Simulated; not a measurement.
# CsSnI₃: crystal structure

CsSnI₃, tetragonal, space group P4/mbm (No. 127), a = 8.537 Å and c = 6.220 Å. This is the relaxed structure, by PBEsol.

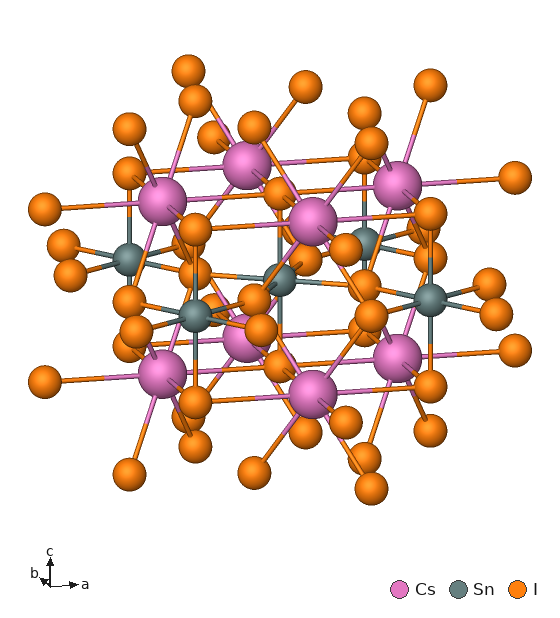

Atoms beyond the cell are drawn where they complete the neighbours of those inside.

Each Cs has eight I neighbours, four at 3.90 Å and four at 4.27 Å. Each Sn has six I neighbours, 3.09–3.11 Å away, at the corners of an octahedron. The SnI₆ octahedra share corners with one another. The bonds link all atoms into one three-dimensional net.

The conventional cell holds 2 formula units in 453.3 Å³, which makes a density of 4.63 g/cm³.

Measured cost: 43 s on 4 threads of Arm Neoverse V2, shared host (cell relaxation, PBEsol, CsSnI3, 10 atoms, k-mesh 4×4×6, cutoff 420 eV).
